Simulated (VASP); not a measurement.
# Band structure of RbBr, by element

RbBr, cubic, space group Fm3̄m (No. 225), with a = 6.877 Å. Computed with LDA in VASP (a plane-wave cutoff of 350 eV and 8 × 8 × 8 k-points). The size of the dots shows how much of each state lies on each element, as shares of the weight projected on atoms.

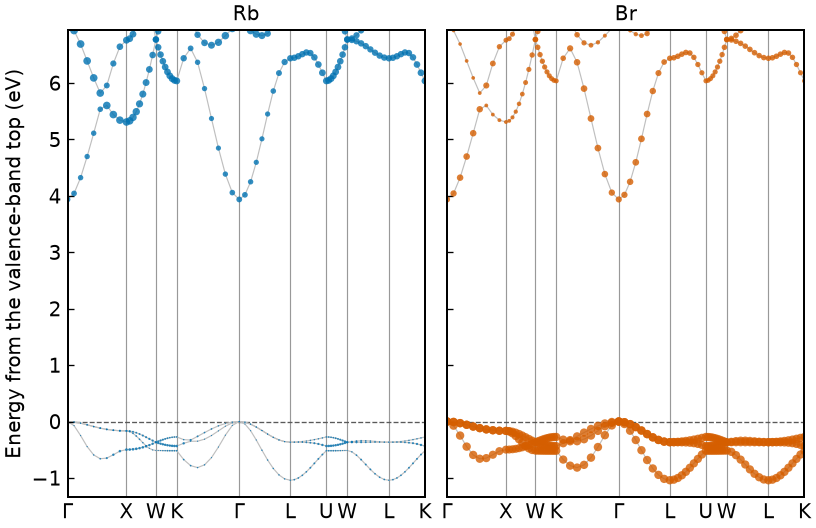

At the valence-band top, at Γ, 98 % of the weight lies on Br and 2 % on Rb. At the conduction-band bottom, at Γ, 53 % of the weight lies on Br and 47 % on Rb. Both band edges lie at Γ on this path. The gap is 3.94 eV and direct on this path, to within 0.01 eV. LDA as a rule gives too small a gap, so the measured one is probably larger. Spin–orbit coupling isn't included.

Measured cost: 13 s on 4 MPI ranks of Intel Xeon 6975P-C (Granite Rapids), shared host (VASP, SCF and bands, LDA, RbBr, 2 atoms, k-mesh 8×8×8, cutoff 350 eV).
